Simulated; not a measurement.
# K2RhAuF6: a listed cell, distorted in several ways

How do energy, forces, pressure and gap of K2RhAuF6 change under further strains and shifts? Each case is one self-consistent run.

Method: DFT PBEsol, scalar-relativistic, plane waves, PAW.

## 1. The starting structure

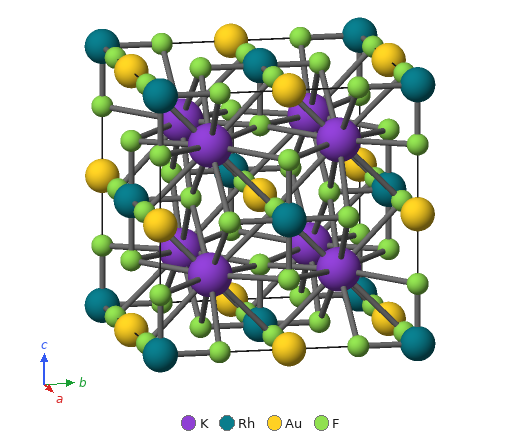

Start, viewed slightly off an axis; potassium purple, rhodium blue, gold amber, fluorine green. Atoms on the faces are drawn again on the opposite ones. The cell drawn here is the conventional one.

Structure file:

```cif
data_structure
_symmetry_space_group_name_H-M 'Fm-3m'
_symmetry_Int_Tables_number 225
_cell_length_a 8.8246
_cell_length_b 8.8246
_cell_length_c 8.8246
_cell_angle_alpha 90.000
_cell_angle_beta 90.000
_cell_angle_gamma 90.000
_cell_volume 687.20
loop_
_atom_site_label
_atom_site_type_symbol
_atom_site_symmetry_multiplicity
_atom_site_Wyckoff_symbol
_atom_site_fract_x
_atom_site_fract_y
_atom_site_fract_z
_atom_site_occupancy
K1 K 8 c 0.25000 0.25000 0.75000 1
Rh1 Rh 4 a 0.00000 0.00000 0.00000 1
Au1 Au 4 b 0.50000 0.00000 0.00000 1
F1 F 24 e 0.23073 0.00000 0.00000 1
```

The structure comes from the Materials Project (structure only).

## 2. A distortion that keeps the symmetry

The change: strain xx, yy, zz, yz, xz, xy = +3.1, +3.1, +3.1, +0.0, +0.0, +0.0 %; atoms moved by 0.03 Å root mean square, at most 0.04 Å.

The input, input.yaml:

```yaml
crystal:
  lattice:
    - [0.0, 4.5499072627, 4.5499072627]
    - [4.5499072627, 0.0, 4.5499072627]
    - [4.5499072627, 4.5499072627, 0.0]
  atoms:
    - { symbol: K, position: [0.75, 0.75, 0.75] }
    - { symbol: K, position: [0.25, 0.25, 0.25] }
    - { symbol: Rh, position: [0.0, 0.0, 0.0], spin: 1.0 }
    - { symbol: Au, position: [0.5, 0.5, 0.5] }
    - { symbol: F, position: [0.7648781395, 0.2351218605, 0.2351218605] }
    - { symbol: F, position: [0.2351218605, 0.2351218605, 0.7648781395] }
    - { symbol: F, position: [0.2351218605, 0.7648781395, 0.7648781395] }
    - { symbol: F, position: [0.2351218605, 0.7648781395, 0.2351218605] }
    - { symbol: F, position: [0.7648781395, 0.2351218605, 0.7648781395] }
    - { symbol: F, position: [0.7648781395, 0.7648781395, 0.2351218605] }
basis:
  ecutwfc: 420
kpoints:
  mp_grid: { grid: [8, 8, 8] }
hamiltonian:
  xc: pbesol
scf:
  occupations: { method: gaussian, width: 0.05 }
output:
  forces: true
  stress: true
  eigenvalues: true
  populations: true
magnetization:
  spin_polarized: true
```

The run is started by

```
$ dft run input.yaml --threads 2 --pin off --max-ram 2662MiB --backend cpu --events-out ev --progress --plain --runs-dir out
```

Log, cut to the lines that bear on the results:

```text
Warning: RAYON_NUM_THREADS=2 ignored (pool sized by the plan → 2); use --threads N
[...]
Pseudopotentials: kind: paw
Pseudopotential: K, paw, valence charge 9, recommended cutoff 420 eV (normal), K.paw
Pseudopotential: Rh, paw, valence charge 17, recommended cutoff 420 eV (normal), Rh.paw
Pseudopotential: Au, paw, valence charge 19, recommended cutoff 420 eV (normal), Au.paw
Pseudopotential: F, paw, valence charge 7, recommended cutoff 420 eV (normal), F.paw
Functional definition: PBEsol
[...]
Crystal: 10 atoms, lattice volume = 188.381 Å³
Basis set: ecut = 420 eV, 3695 PW (Γ), exchange–correlation on 90×90×90 points (8 copies of the dense FFT grid, shifted against one another)
Bands: 59, of which v1, the nominal top of the filled ones, is band 48 counted from 1 (47 counted from 0)
Symmetry: 48 space group operations
Space group: Fm-3m (ITA 225), of the structure as read, at distance tolerance 5.7e-5 Å
Magnetic group: BNS 225.116 (UNI 1618), of the structure as read, at distance tolerance 5.7e-5 Å
k-points: 29 of 512
[...]
Starting moments: Σ|m| = 1 μB on 1 of 10 sites
[...]
SCF iter   1: F=—  HF=-27191.279147 eV  |F-HF|=—  |Δ(HF+E_count)|=         —  Δρ=9.03e-2 (↑8.38e-2 ↓9.03e-2)  dr2=4.44e1  dr2_m=3.34e-1  M=0.077 μB ∫|m|=0.137 μB  β_m=0.30  ethr=3.10e-3  ⟨swp⟩=7.6  Hψ=14028  notcnv=0  defer=10
[...]
spin=Collinear: Kerker preconditioning applied to the charge; magnetization (m = ρ↑ − ρ↓) channel mixes plain (no charge-response kernel on spin).
[...]
WARN: the starting moments were not kept: the SCF closed with an absolute magnetisation of 5.4e-7 μB, where they sum to 1 μB in size (1 site). That is at most 0.1 of that sum. Measured as dr2_m measures the in/out step, that magnetisation stands 5.0e-14 eV from none, at or under the [...]
SCF converged after 12 iterations
Magnetization: -0.0000 μB (48.0000 up, 48.0000 down)
Absolute magnetization: 0.0000 μB (∫|ρ↑−ρ↓|, with the PAW one-centre terms)
Spin contamination: 0.0000 ħ² per cell (⟨S²⟩ above its minimum at these occupations)
[...]
Free energy (F): -27180.429000 eV
[...]
E sigma→0 (E₀):  -27180.429000 eV
Fermi energy:    4.222709 eV
[...]
--- Forces (eV/Å), atoms counted from 1 ---
  atom   1  K      0.00000000    -0.00000000    -0.00000000
  atom   2  K     -0.00000000     0.00000000    -0.00000000
  atom   3  Rh     0.00000000    -0.00000000    -0.00000000
  atom   4  Au     0.00000000    -0.00000000     0.00000000
  atom   5  F     -0.93528281    -0.00000000     0.00000000
  atom   6  F     -0.00000000     0.00000000    -0.93528281
  atom   7  F      0.93528281     0.00000000     0.00000000
  atom   8  F      0.00000000    -0.93528281    -0.00000000
[...]
--- Stress (GPa, compression-positive) ---
       -8.515396      -0.000000       0.000000
       -0.000000      -8.515396       0.000000
       -0.000000      -0.000000      -8.515396
  P = ⅓ Tr σ = -8.5154 GPa (-85.154 kbar)
--- Band table (eV; the first three rows and the last of 58) ---
[...]
--- Löwdin populations: 10 sites ---
  site symbol       q [e]    m [muB]
     0      K      8.1681     0.0000
     1      K      8.1681     0.0000
     2     Rh     15.8097     0.0000
     3     Au     18.1260    -0.0000
     4      F      7.5696    -0.0000
     5      F      7.5696    -0.0000
     6      F      7.5696    -0.0000
     7      F      7.5696    -0.0000
     8      F      7.5696    -0.0000
     9      F      7.5696    -0.0000
  spilling = 0.003235 (of n_electrons = 96.000000)
```

Run time: 50 s. Hardware: 2 threads of an x86-64 CPU, shared host; peak memory 0.83 GiB.

Per atom:

```csv
atom,Löwdin electrons
K1,8.17
K2,8.17
Rh3,15.81
Au4,18.13
F5,7.57
F6,7.57
F7,7.57
F8,7.57
F9,7.57
F10,7.57
```

The Löwdin counts miss 0.31 of the 96 electrons, which the atomic orbitals do not span, so they are no charges.

## 3. A distortion that keeps the symmetry

Against the listed cell: strain xx, yy, zz, yz, xz, xy = +0.8, +0.8, +0.8, +0.0, +0.0, +0.0 %; atoms moved by 0.10 Å root mean square, at most 0.13 Å.

The input, input.yaml:

```yaml
crystal:
  lattice:
    - [0.0, 4.4456007744, 4.4456007744]
    - [4.4456007744, 0.0, 4.4456007744]
    - [4.4456007744, 4.4456007744, 0.0]
  atoms:
    - { symbol: K, position: [0.75, 0.75, 0.75] }
    - { symbol: K, position: [0.25, 0.25, 0.25] }
    - { symbol: Rh, position: [0.0, 0.0, 0.0], spin: 1.0 }
    - { symbol: Au, position: [0.5, 0.5, 0.5] }
    - { symbol: F, position: [0.7838965352, 0.2161034648, 0.2161034648] }
    - { symbol: F, position: [0.2161034648, 0.2161034648, 0.7838965352] }
    - { symbol: F, position: [0.2161034648, 0.7838965352, 0.7838965352] }
    - { symbol: F, position: [0.2161034648, 0.7838965352, 0.2161034648] }
    - { symbol: F, position: [0.7838965352, 0.2161034648, 0.7838965352] }
    - { symbol: F, position: [0.7838965352, 0.7838965352, 0.2161034648] }
basis:
  ecutwfc: 420
kpoints:
  mp_grid: { grid: [8, 8, 8] }
hamiltonian:
  xc: pbesol
scf:
  occupations: { method: gaussian, width: 0.05 }
output:
  forces: true
  stress: true
  eigenvalues: true
  populations: true
magnetization:
  spin_polarized: true
```

The run is started by

```
$ dft run input.yaml --threads 2 --pin off --max-ram 2662MiB --backend cpu --events-out ev --progress --plain --runs-dir out
```

Log, cut to the lines that bear on the results:

```text
Warning: RAYON_NUM_THREADS=2 ignored (pool sized by the plan → 2); use --threads N
[...]
Pseudopotentials: kind: paw
Pseudopotential: K, paw, valence charge 9, recommended cutoff 420 eV (normal), K.paw
Pseudopotential: Rh, paw, valence charge 17, recommended cutoff 420 eV (normal), Rh.paw
Pseudopotential: Au, paw, valence charge 19, recommended cutoff 420 eV (normal), Au.paw
Pseudopotential: F, paw, valence charge 7, recommended cutoff 420 eV (normal), F.paw
Functional definition: PBEsol
[...]
Crystal: 10 atoms, lattice volume = 175.720 Å³
Basis set: ecut = 420 eV, 3479 PW (Γ), exchange–correlation on 90×90×90 points (8 copies of the dense FFT grid, shifted against one another)
Bands: 59, of which v1, the nominal top of the filled ones, is band 48 counted from 1 (47 counted from 0)
Symmetry: 48 space group operations
Space group: Fm-3m (ITA 225), of the structure as read, at distance tolerance 5.6e-5 Å
[...]
  atom   4  Au     0.00000000    -0.00000000     0.00000000
  atom   5  F      1.61216860     0.00000000     0.00000000
  atom   6  F     -0.00000000    -0.00000000     1.61216860
  atom   7  F     -1.61216860     0.00000000    -0.00000000
  atom   8  F     -0.00000000     1.61216860     0.00000000
[...]
--- Stress (GPa, compression-positive) ---
        0.872984       0.000000      -0.000000
        0.000000       0.872984      -0.000000
        0.000000       0.000000       0.872984
  P = ⅓ Tr σ = 0.8730 GPa (8.730 kbar)
--- Band table (eV; the first three rows and the last of 58) ---
[...]
--- Löwdin populations: 10 sites ---
  site symbol       q [e]    m [muB]
     0      K      8.1826    -0.0000
     1      K      8.1826    -0.0000
     2     Rh     15.6520     0.0406
     3     Au     18.3014     0.0037
     4      F      7.5590     0.0020
     5      F      7.5590     0.0020
     6      F      7.5590     0.0020
     7      F      7.5590     0.0020
     8      F      7.5590     0.0020
     9      F      7.5590     0.0020
  spilling = 0.003414 (of n_electrons = 96.000000)
```

Wall time 54 s (2 threads of an x86-64 CPU, shared host); peak memory 0.81 GiB.

By site:

```csv
atom,Löwdin electrons
K1,8.18
K2,8.18
Rh3,15.65
Au4,18.30
F5,7.56
F6,7.56
F7,7.56
F8,7.56
F9,7.56
F10,7.56
```

The Löwdin counts miss 0.33 of the 96 electrons, which the atomic orbitals do not span, so they are no charges.

## 4. Summary of results

| step | case | energy (meV/atom) | pressure (GPa) | largest force (eV/Å) | gap on the mesh (eV) |
| --- | --- | --- | --- | --- | --- |
| 2 | a distortion that keeps the symmetry | +0.0 | -8.5 | 0.94 | 0.37 |
| 3 | a distortion that keeps the symmetry | -33.6 | 0.9 | 1.61 | 0.00 |

Energies are counted from step 2, with the smearing taken to zero. A gap of 0.00 means none on the mesh at this level.

Among the distorted cells of the listed formula and level the largest force, 1.61 eV/Å, comes in step 3, shared by 6 atoms. Among the distorted cells of the listed formula and level the gap runs from none (metal) to 0.37 eV. These runs have no spin-orbit coupling; with Au it would split and shift bands.

These are semilocal Kohn-Sham gaps, which aren't the measured quantity. Such gaps usually fall short of the measured ones.
